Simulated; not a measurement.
**C2H5ClO2: molecular dynamics**

The run: molecular dynamics of C2H5ClO2, SMILES COC(O)Cl. Method and program: RKS revPBE-d4/6-31G*.

The geometry comes from this level: PBE0-D4/def2-TZVP. Figures and captions count atoms from 1; the log counts them from 0 in places.

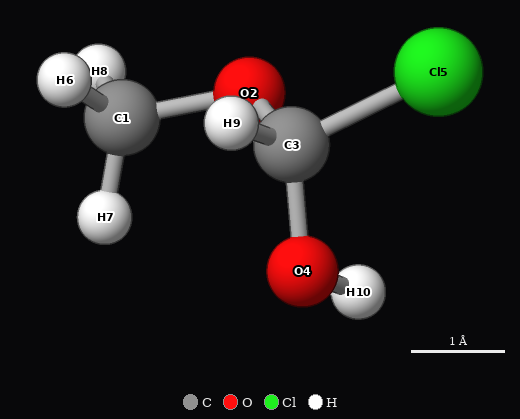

Fig. 1: The input geometry (ball-and-stick view, seen at a tilt; atoms are numbered from 1 in the order of the input).

**Key numbers**

```tsv
quantity	value
outcome	finished
mean temperature over the second half	186 K
trajectory	20 steps, 10 fs
ensemble	nvt_nose_hoover
temperature in the input	300 K
time step	0.5 fs
potential energy (last step)	−18767.4595 eV
mean-field energy (last step)	−18766.8310 eV
dispersion energy (last step)	−0.6285 eV
SCF solution under orbital rotations (last step)	stable
largest force (length of the vector) (last step)	2.097 eV/Å
dipole moment (last step)	2.20 D
hardware	4 threads of Arm Neoverse V2, 23 GiB of memory available, shared host
wall time	16 s (CPU time 59 s)
peak memory	0.13 GiB
```

So short a trajectory is not equilibrated. The temperature stays far from the 300 K of the thermostat over the second half: the run isn't equilibrated.

**The input**
```yaml
crystal:
  periodic: [false, false, false]
  atoms:
    - {symbol: C, position_ang: [-0.593228, -1.081865, 0.627555]}
    - {symbol: O, position_ang: [-0.507397, -0.313418, -0.559459]}
    - {symbol: C, position_ang: [0.149737, 0.880496, -0.371795]}
    - {symbol: O, position_ang: [1.498976, 0.744204, -0.181781]}
    - {symbol: Cl, position_ang: [-0.209269, 1.865853, -1.830139]}
    - {symbol: H, position_ang: [-1.140973, -0.537689, 1.406092]}
    - {symbol: H, position_ang: [0.397756, -1.348215, 1.005475]}
    - {symbol: H, position_ang: [-1.141452, -1.986276, 0.370482]}
    - {symbol: H, position_ang: [-0.235331, 1.438174, 0.486425]}
    - {symbol: H, position_ang: [1.864281, 0.287735, -0.949756]}
basis:
  gaussian: {orbitals: "6-31G*"}
hamiltonian: {xc: {name: revPBE}, dispersion: d4}
md: {timestep: 0.5 fs, n_steps: 20, ensemble: nvt_nose_hoover, temperature: 300, initial_velocities: maxwell_boltzmann, seed: 393}
```

Launched with:
```bash
dft run in.yaml --threads 4 --pin off --events-out ev --progress --plain --max-ram 10444MiB
```

**What the program printed**
```
Functional definition: revPBE
  name "revPBE"
  cite "Zhang & Yang, Phys. Rev. Lett. 80, 890 (1998) doi:10.1103/PhysRevLett.80.890"
  cite "Perdew, Burke & Ernzerhof, Phys. Rev. Lett. 77, 3865 (1996) doi:10.1103/PhysRevLett.77.3865"
  parameter kappa = 1.245
  parameter beta = 0.06672455060314922
  exchange = pbe_x(kappa = kappa, mu = beta*pi^2/3)
  correlation = pbe_c(beta = beta)
1055 factors; their error is unknown
mean field evaluation 1: about -18761.0425 eV, gradient 5.6e1 eV
mean field evaluation 2: about -18750.5134 eV, gradient 9.2e1 eV
mean field evaluation 4: about -18766.9659 eV, gradient 3.6e0 eV
mean field evaluation 8: about -18766.9909 eV, gradient 1.7e-1 eV
mean field evaluation 16: about -18766.9294 eV, gradient 1.5e-4 eV
mean field -18766.92944346 eV, -689.6719363653 hartree, gradient 2.4e-5 eV, S^2 0.000000; 0 other end points of the search recorded, 0 dependent functions left out
the calculation of the forces begins
reference -18766.92947180 eV, -689.6719374069 hartree; 25, 25 occupied and 64, 64 virtual orbitals, 1055 factors
md step     0: t =     0.00 fs  T =   300.0 K  F+E_penalty+E_count = -18767.56874181 eV  E_kin = 0.310224 eV  conserved = -18767.25851781 eV  (28 SCF iters)
these checks for a lower state are left out or cut short: starts, cluster_reference, orbital_swaps, neighbouring_geometries, increment
1055 factors; their error is unknown
mean field -18766.91557775 eV, -689.6714268099 hartree, gradient 8.0e-6 eV, S^2 0.000000; 0 other end points of the search recorded, 0 dependent functions left out
[... from here on the field's lines of each further geometry are left out, up to the last ...]
md step     1: t =     0.50 fs  T =   286.6 K  F+E_penalty+E_count = -18767.55437923 eV  E_kin = 0.296353 eV  conserved = -18767.25802589 eV  (31 SCF iters, 3 dispersion substeps)
md step     2: t =     1.00 fs  T =   261.4 K  F+E_penalty+E_count = -18767.52746376 eV  E_kin = 0.270302 eV  conserved = -18767.25716212 eV  (31 SCF iters, 3 dispersion substeps)
md step     3: t =     1.50 fs  T =   236.8 K  F+E_penalty+E_count = -18767.50130831 eV  E_kin = 0.244860 eV  conserved = -18767.25645181 eV  (31 SCF iters, 3 dispersion substeps)
md step     4: t =     2.00 fs  T =   222.8 K  F+E_penalty+E_count = -18767.48675390 eV  E_kin = 0.230442 eV  conserved = -18767.25631959 eV  (30 SCF iters, 3 dispersion substeps)
md step     5: t =     2.50 fs  T =   221.7 K  F+E_penalty+E_count = -18767.48592394 eV  E_kin = 0.229208 eV  conserved = -18767.25673113 eV  (31 SCF iters, 3 dispersion substeps)
md step     6: t =     3.00 fs  T =   227.6 K  F+E_penalty+E_count = -18767.49260964 eV  E_kin = 0.235346 eV  conserved = -18767.25728948 eV  (31 SCF iters, 3 dispersion substeps)
md step     7: t =     3.50 fs  T =   232.5 K  F+E_penalty+E_count = -18767.49803088 eV  E_kin = 0.240443 eV  conserved = -18767.25762722 eV  (30 SCF iters, 3 dispersion substeps)
md step     8: t =     4.00 fs  T =   231.0 K  F+E_penalty+E_count = -18767.49643126 eV  E_kin = 0.238846 eV  conserved = -18767.25764088 eV  (31 SCF iters, 3 dispersion substeps)
md step     9: t =     4.50 fs  T =   222.0 K  F+E_penalty+E_count = -18767.48694542 eV  E_kin = 0.229585 eV  conserved = -18767.25743509 eV  (32 SCF iters, 3 dispersion substeps)
md step    10: t =     5.00 fs  T =   208.1 K  F+E_penalty+E_count = -18767.47227591 eV  E_kin = 0.215206 eV  conserved = -18767.25716531 eV  (31 SCF iters, 3 dispersion substeps)
md step    11: t =     5.50 fs  T =   193.0 K  F+E_penalty+E_count = -18767.45639435 eV  E_kin = 0.199572 eV  conserved = -18767.25694020 eV  (32 SCF iters, 3 dispersion substeps)
md step    12: t =     6.00 fs  T =   180.0 K  F+E_penalty+E_count = -18767.44281753 eV  E_kin = 0.186159 eV  conserved = -18767.25680007 eV  (31 SCF iters, 3 dispersion substeps)
md step    13: t =     6.50 fs  T =   171.5 K  F+E_penalty+E_count = -18767.43387606 eV  E_kin = 0.177305 eV  conserved = -18767.25673970 eV  (32 SCF iters, 3 dispersion substeps)
md step    14: t =     7.00 fs  T =   168.4 K  F+E_penalty+E_count = -18767.43067946 eV  E_kin = 0.174131 eV  conserved = -18767.25674606 eV  (31 SCF iters, 3 dispersion substeps)
md step    15: t =     7.50 fs  T =   170.8 K  F+E_penalty+E_count = -18767.43324440 eV  E_kin = 0.176650 eV  conserved = -18767.25682575 eV  (32 SCF iters, 3 dispersion substeps)
md step    16: t =     8.00 fs  T =   177.6 K  F+E_penalty+E_count = -18767.44040491 eV  E_kin = 0.183676 eV  conserved = -18767.25699825 eV  (31 SCF iters, 3 dispersion substeps)
md step    17: t =     8.50 fs  T =   186.3 K  F+E_penalty+E_count = -18767.44961503 eV  E_kin = 0.192679 eV  conserved = -18767.25724872 eV  (31 SCF iters, 3 dispersion substeps)
md step    18: t =     9.00 fs  T =   193.6 K  F+E_penalty+E_count = -18767.45732118 eV  E_kin = 0.200209 eV  conserved = -18767.25747403 eV  (30 SCF iters, 3 dispersion substeps)
md step    19: t =     9.50 fs  T =   196.8 K  F+E_penalty+E_count = -18767.46058562 eV  E_kin = 0.203495 eV  conserved = -18767.25750742 eV  (31 SCF iters, 3 dispersion substeps)
the calculation of the forces begins
reference -18766.83102787 eV, -689.6683196592 hartree; 25, 25 occupied and 64, 64 virtual orbitals, 1055 factors
1055 factors; their error is unknown
mean field evaluation 192: about -18766.8309 eV, gradient 2.4e-1 eV
mean field -18766.83099942 eV, -689.6683186138 hartree, gradient 1.1e-5 eV, S^2 0.000000; 1 other end points of the search recorded, 0 dependent functions left out
the calculation of the forces begins
reference -18766.83102787 eV, -689.6683196592 hartree; 25, 25 occupied and 64, 64 virtual orbitals, 1055 factors
md step    20: t =    10.00 fs  T =   196.0 K  F+E_penalty+E_count = -18767.45945852 eV  E_kin = 0.202663 eV  conserved = -18767.25727040 eV  (30 SCF iters, 3 dispersion substeps)
```

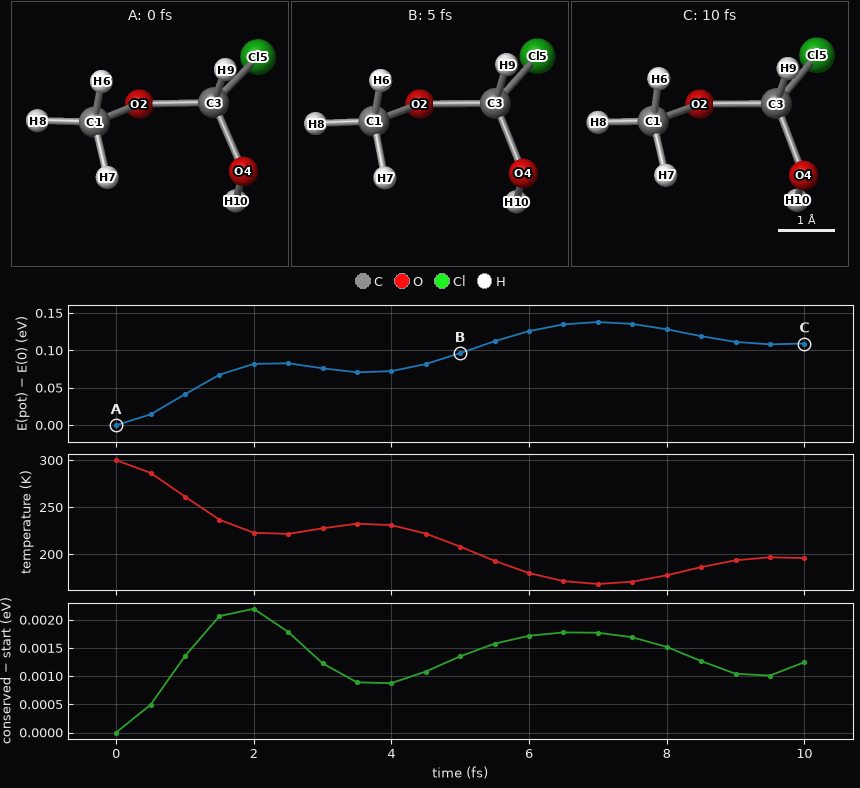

Fig. 2: Frames of the molecular dynamics (ball-and-stick, seen at a tilt) above the curves, on which the letters mark them. The trajectory kept here has 21 frames over 10 fs. The temperature starts at 300 K, ranges from 168 to 300 K and averages 186 K over the second half. The potential energy ends 0.109 eV above its first value. The conserved quantity stays within 0.0022 eV. After an unweighted best fit of the last frame on the first, the root-mean-square displacement is 0.05 Å.

```
Total energy: -18767.45948697 eV, -689.6914151051 hartree
Atom 0 at    -0.622352    -1.087766     0.650564 Å, force     0.054740     1.189221    -0.504567 eV/Å
Atom 1 at    -0.502471    -0.310326    -0.604328 Å, force     0.195447    -0.102285     1.262269 eV/Å
Atom 2 at     0.189098     0.915001    -0.374835 Å, force    -0.014026    -1.379834    -0.059963 eV/Å
Atom 3 at     1.563453     0.715766    -0.139759 Å, force    -1.353780     1.253886     0.996764 eV/Å
Atom 4 at    -0.241560     1.865742    -1.836352 Å, force     0.322750     0.518171    -0.695369 eV/Å
Atom 5 at    -1.215693    -0.547670     1.427046 Å, force     0.068848    -0.067171    -0.353159 eV/Å
Atom 6 at     0.347793    -1.344545     1.072354 Å, force     0.559737     0.042151     0.087213 eV/Å
Atom 7 at    -1.113553    -1.992127     0.350957 Å, force    -0.600725    -0.766972    -0.197680 eV/Å
Atom 8 at    -0.231898     1.488286     0.437010 Å, force    -0.013192     0.199066     0.860221 eV/Å
Atom 9 at     1.869704     0.315133    -0.942917 Å, force     0.780200    -0.886233    -1.395728 eV/Å
Dipole moment:     0.060384    -0.320568     0.322346 e Å
```

**Trajectory as extended XYZ (Å, eV, eV/Å), 10 of the 21 frames kept, from step=0 to step=20**
```
10
Properties=species:S:1:pos:R:3:forces:R:3 step=0 time_fs=0.0 energy=-18767.56874 temperature=300.0
C    -0.5932   -1.0819    0.6276    0.0265  -0.1138   0.2450
O    -0.5074   -0.3134   -0.5595   -0.5152  -0.4688  -0.8401
C     0.1497    0.8805   -0.3718   -0.0281   0.1422   0.3305
O     1.4990    0.7442   -0.1818    0.6532   0.4229   0.9387
Cl   -0.2093    1.8659   -1.8301   -0.2301   0.4981  -0.7498
H    -1.1410   -0.5377    1.4061   -0.1924   0.1714   0.3323
H     0.3978   -1.3482    1.0055    0.3552  -0.1081   0.1764
H    -1.1415   -1.9863    0.3705   -0.2054  -0.3277  -0.1035
H    -0.2353    1.4382    0.4864   -0.0833   0.2134   0.3382
H     1.8643    0.2877   -0.9498    0.2196  -0.4296  -0.6677
10
Properties=species:S:1:pos:R:3:forces:R:3 step=2 time_fs=1.0 energy=-18767.52746 temperature=261.4
C    -0.5975   -1.0791    0.6311    0.2729  -1.0729  -0.3727
O    -0.5063   -0.3116   -0.5643   -0.4323  -0.5352  -0.5682
C     0.1560    0.8839   -0.3750   -0.3593   0.2712   0.6961
O     1.5052    0.7399   -0.1788   -0.0476   1.1120   1.9591
Cl   -0.2125    1.8652   -1.8296   -0.1524   0.5217  -0.8386
H    -1.1348   -0.5457    1.4019   -0.5214   0.4344   0.6461
H     0.3960   -1.3580    1.0194    0.1433   0.0225   0.0237
H    -1.1398   -2.0119    0.3608    0.0952   0.3657   0.0997
H    -0.2580    1.4557    0.4779    0.2259  -0.0603   0.0872
H     1.8561    0.3038   -0.9350    0.7759  -1.0591  -1.7325
10
Properties=species:S:1:pos:R:3:forces:R:3 step=4 time_fs=2.0 energy=-18767.48675 temperature=222.8
C    -0.6016   -1.0771    0.6344    0.4889  -1.7176  -0.7464
O    -0.5054   -0.3102   -0.5695   -0.3509  -0.5820  -0.2765
C     0.1619    0.8876   -0.3777   -0.6537   0.3538   0.9853
O     1.5113    0.7363   -0.1747   -0.2951   1.2527   2.0672
Cl   -0.2158    1.8646   -1.8293   -0.0788   0.5431  -0.9169
H    -1.1336   -0.5496    1.4037   -0.6889   0.5457   0.7501
H     0.3955   -1.3676    1.0336   -0.0889   0.1592  -0.1315
H    -1.1373   -2.0342    0.3521    0.2871   0.8909   0.2628
H    -0.2785    1.4726    0.4702    0.5105  -0.3120  -0.1173
H     1.8550    0.3101   -0.9363    0.8699  -1.1338  -1.8768
10
Properties=species:S:1:pos:R:3:forces:R:3 step=7 time_fs=3.5 energy=-18767.49803 temperature=232.5
C    -0.6069   -1.0768    0.6383    0.5336  -1.7731  -0.6707
O    -0.5045   -0.3086   -0.5776   -0.2381  -0.6077   0.1552
C     0.1698    0.8936   -0.3802   -0.9014   0.2739   1.1336
O     1.5203    0.7321   -0.1664    0.1648   0.4881   0.4408
Cl   -0.2208    1.8640   -1.8293    0.0180   0.5716  -1.0058
H    -1.1437   -0.5463    1.4192   -0.5183   0.3238   0.3623
H     0.3928   -1.3788    1.0521   -0.3117   0.3253  -0.2933
H    -1.1283   -2.0510    0.3440    0.3087   1.1854   0.3648
H    -0.2996    1.4919    0.4565    0.7775  -0.5275  -0.2000
H     1.8674    0.3012   -0.9681    0.1668  -0.2599  -0.2869
10
Properties=species:S:1:pos:R:3:forces:R:3 step=9 time_fs=4.5 energy=-18767.48695 temperature=222.0
C    -0.6099   -1.0783    0.6402    0.4159  -1.2687  -0.3440
O    -0.5041   -0.3081   -0.5829   -0.1663  -0.5915   0.4178
C     0.1741    0.8978   -0.3807   -0.9011   0.0680   1.0327
O     1.5264    0.7298   -0.1604    0.4852  -0.0414  -0.7376
Cl   -0.2241    1.8639   -1.8296    0.0748   0.5860  -1.0386
H    -1.1570   -0.5398    1.4344   -0.2275   0.0232  -0.1045
H     0.3876   -1.3826    1.0612   -0.3203   0.3868  -0.3268
H    -1.1186   -2.0485    0.3428    0.1535   1.0281   0.3236
H    -0.3047    1.4988    0.4450    0.8125  -0.5299  -0.0851
H     1.8787    0.2908   -0.9953   -0.3266   0.3394   0.8625
10
Properties=species:S:1:pos:R:3:forces:R:3 step=11 time_fs=5.5 energy=-18767.45639 temperature=193.0
C    -0.6126   -1.0809    0.6418    0.2964  -0.4744   0.0073
O    -0.5038   -0.3079   -0.5880   -0.0946  -0.5485   0.6498
C     0.1778    0.9021   -0.3804   -0.7761  -0.2430   0.7968
O     1.5328    0.7275   -0.1548    0.5827  -0.3206  -1.4668
Cl   -0.2274    1.8638   -1.8302    0.1270   0.5944  -1.0452
H    -1.1724   -0.5330    1.4486    0.0645  -0.2612  -0.5364
H     0.3793   -1.3828    1.0671   -0.2105   0.3991  -0.2963
H    -1.1076   -2.0362    0.3447   -0.1202   0.5969   0.1951
H    -0.3021    1.5006    0.4328    0.7284  -0.4181   0.1517
H     1.8871    0.2835   -1.0145   -0.5977   0.6753   1.5440
10
Properties=species:S:1:pos:R:3:forces:R:3 step=13 time_fs=6.5 energy=-18767.43388 temperature=171.5
C    -0.6151   -1.0838    0.6434    0.2363   0.4603   0.2665
O    -0.5035   -0.3080   -0.5926   -0.0228  -0.4802   0.8471
C     0.1808    0.9063   -0.3795   -0.5592  -0.6228   0.4679
O     1.5395    0.7250   -0.1501    0.4561  -0.3473  -1.7076
Cl   -0.2306    1.8640   -1.8311    0.1754   0.5951  -1.0222
H    -1.1872   -0.5288    1.4578    0.2771  -0.4507  -0.8228
H     0.3691   -1.3791    1.0703   -0.0050   0.3618  -0.2125
H    -1.0977   -2.0184    0.3483   -0.4694  -0.0405  -0.0007
H    -0.2925    1.4986    0.4221    0.5446  -0.2147   0.4719
H     1.8899    0.2825   -1.0193   -0.6331   0.7391   1.7124
10
Properties=species:S:1:pos:R:3:forces:R:3 step=16 time_fs=8.0 energy=-18767.44041 temperature=177.6
C    -0.6184   -1.0873    0.6462    0.2041   1.5841   0.3147
O    -0.5032   -0.3087   -0.5986    0.0813  -0.3365   1.0759
C     0.1846    0.9114   -0.3775   -0.1979  -1.1662  -0.0164
O     1.5500    0.7209   -0.1448   -0.1145   0.0607  -1.1486
Cl   -0.2354    1.8645   -1.8330    0.2423   0.5781  -0.9269
H    -1.2043   -0.5305    1.4566    0.3776  -0.4895  -0.8998
H     0.3545   -1.3674    1.0716    0.3646   0.2341  -0.0415
H    -1.0923   -1.9943    0.3532   -0.8922  -0.9364  -0.2782
H    -0.2692    1.4923    0.4155    0.2007   0.1267   0.9220
H     1.8834    0.2935   -0.9971   -0.2660   0.3450   0.9988
10
Properties=species:S:1:pos:R:3:forces:R:3 step=18 time_fs=9.0 energy=-18767.45732 temperature=193.6
C    -0.6204   -1.0882    0.6484    0.1359   1.6999   0.0275
O    -0.5029   -0.3095   -0.6018    0.1440  -0.2214   1.1853
C     0.1869    0.9138   -0.3761   -0.0460  -1.3710  -0.1578
O     1.5569    0.7181   -0.1422   -0.7229   0.6260  -0.1542
Cl   -0.2385    1.8650   -1.8346    0.2840   0.5532  -0.8239
H    -1.2113   -0.5375    1.4452    0.2849  -0.3410  -0.7119
H     0.3487   -1.3566    1.0718    0.5361   0.1310   0.0502
H    -1.0988   -1.9882    0.3536   -0.8900  -1.0862  -0.3168
H    -0.2508    1.4892    0.4214    0.0386   0.2438   1.0216
H     1.8754    0.3055   -0.9694    0.2355  -0.2344  -0.1201
10
Properties=species:S:1:pos:R:3:forces:R:3 step=20 time_fs=10.0 energy=-18767.45946 temperature=196.0
C    -0.6224   -1.0878    0.6506    0.0547   1.1892  -0.5046
O    -0.5025   -0.3103   -0.6043    0.1954  -0.1023   1.2623
C     0.1891    0.9150   -0.3748   -0.0140  -1.3798  -0.0600
O     1.5635    0.7158   -0.1398   -1.3538   1.2539   0.9968
Cl   -0.2416    1.8657   -1.8364    0.3227   0.5182  -0.6954
H    -1.2157   -0.5477    1.4270    0.0688  -0.0672  -0.3532
H     0.3478   -1.3445    1.0724    0.5597   0.0422   0.0872
H    -1.1136   -1.9921    0.3510   -0.6007  -0.7670  -0.1977
H    -0.2319    1.4883    0.4370   -0.0132   0.1991   0.8602
H     1.8697    0.3151   -0.9429    0.7802  -0.8862  -1.3957
```
